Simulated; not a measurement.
# Tl on the Zn site in ZnO: how the atoms around it move

Tl on the Zn site in ZnO, a crystal with space group P6₃mc: charge state +1, in a supercell of 72 atoms. The atoms were relaxed with r²SCAN.

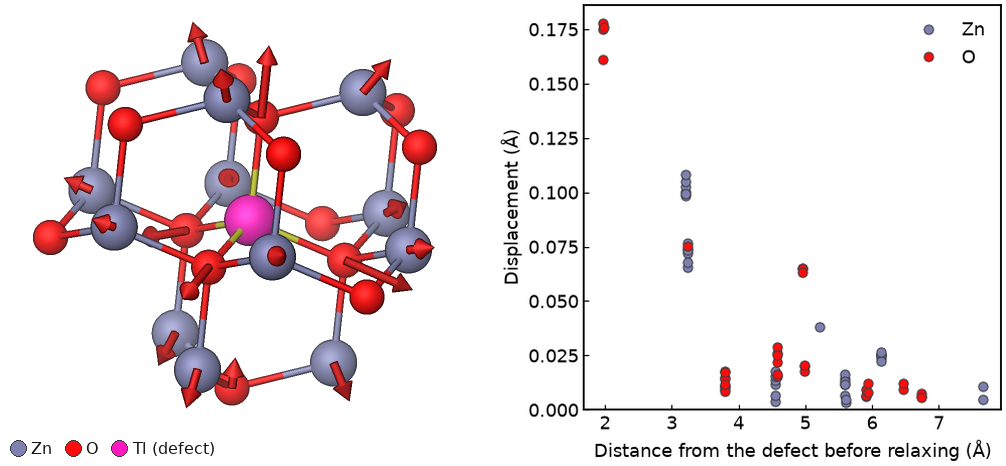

Left: the surroundings of the defect before relaxing, with arrows 8 times as long as the displacements. Right: how far each other atom moves.

The nearest neighbours of the Tl atom are four O. Their distance from it grows from 1.97 to 2.14 Å on average. The largest displacement of another atom is 0.18 Å; beyond 4.9 Å, half the shortest distance between a defect and its periodic image, no atom moves by more than 0.07 Å.

Cost of the run (relaxation of atoms, r2SCAN, TlZn35O36, 72 atoms, charge +1, k-mesh 1×1×1, cutoff 500 eV): 4.6 min of wall time on 4 threads of Arm Neoverse V2, shared host.
